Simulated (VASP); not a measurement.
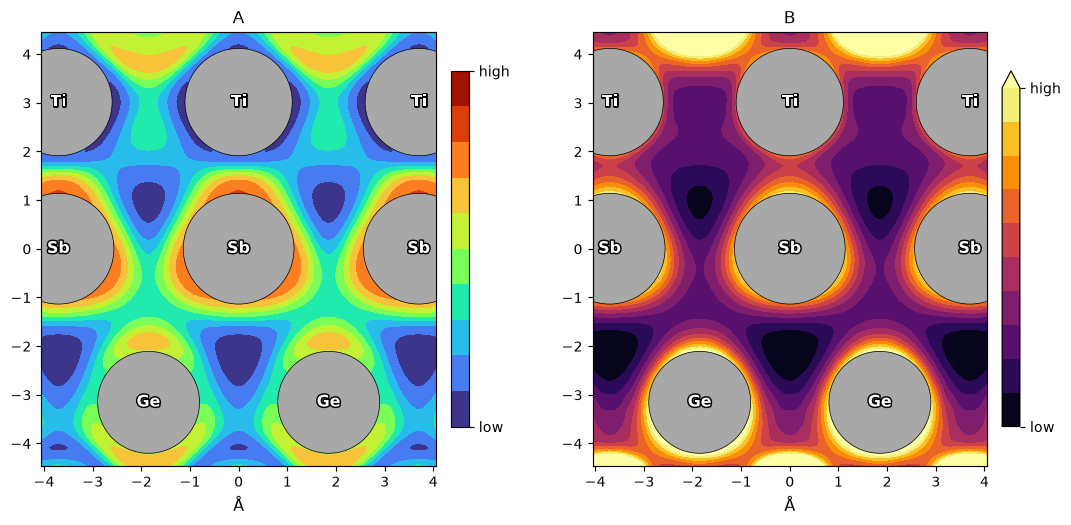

TiGeSb: 2 fields on the (010) plane of the conventional cell, with unlabelled colour scales. Grey discs cover the atomic cores.

Space group P4/nmm; computed pressure about 4 GPa in this cell.

These are results of VASP Kohn-Sham DFT of a periodic cell, RPBE, VASP PAW PBE potentials, recommended (VASP 6.6.1), not measurements.

```
Sb Ge Ti
1.0
     3.70220    0.00000    0.00000
     0.00000    3.70220    0.00000
     0.00000    0.00000    8.21370
Sb Ge Ti
2 2 2
Direct
  0.00000 0.50000 0.38444
  0.50000 0.00000 0.61556
  0.50000 0.50000 0.00000
  0.00000 0.00000 0.00000
  0.00000 0.50000 0.75125
  0.50000 0.00000 0.24875
```

### The panels show electron localisation function and valence pseudo-density in some order. Assign them.

Panel A: electron localisation function. Panel B: valence pseudo-density. From the grid: Ti–Sb (3.01 Å): ρ at the midpoint is about 0.23 e/Å³; the ELF is about 0.60 at the midpoint.

Time and hardware: the RPBE single point behind this (6 atoms in its input) took 13 min on one MPI rank of AMD EPYC 7R43 (Zen 3). The command was `mpirun -np 1 vasp_std > vasp.out`. The host was shared with other jobs.
